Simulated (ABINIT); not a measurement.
# AlN: electron bands

AlN, hexagonal, space group P6₃/mmc (No. 194); a = 3.312 Å and c = 4.188 Å. These bands were computed with LDA in ABINIT (a plane-wave cutoff of 980 eV). Dots are the computed points. Zero is the top of the valence band.

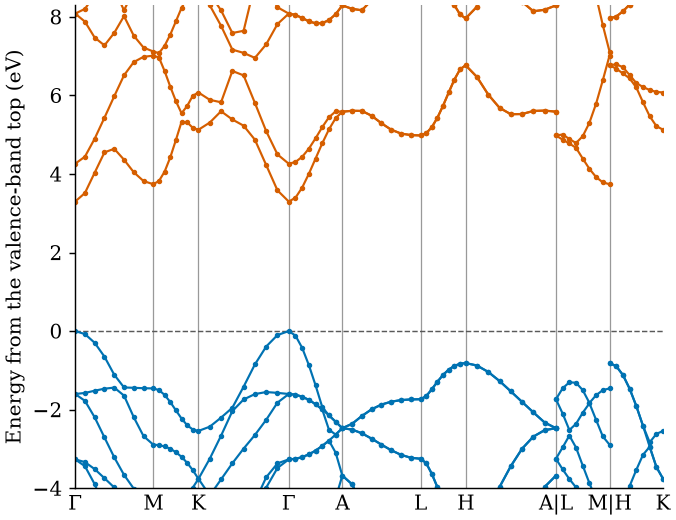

Both band edges lie at Γ on this path. The smallest gap on the path, 3.30 eV, is a vertical one to within 0.01 eV. LDA as a rule gives too small a gap, so the measured one is probably larger. AlN normally takes another structure (P6₃mc).

Measured cost of this study's runs, whether or not they are used above (ABINIT, LDA, AlN, 4 atoms, cutoff 36 Ha), all on 1 thread of Arm Neoverse V1, shared host:

| run | k-mesh | wall time |
| --- | --- | --- |
| SCF | 6×6×6 | 30 s |
| bands | – | 50 s |

Each time is that of one step. Some steps read the files of earlier runs, which need not all be listed here.
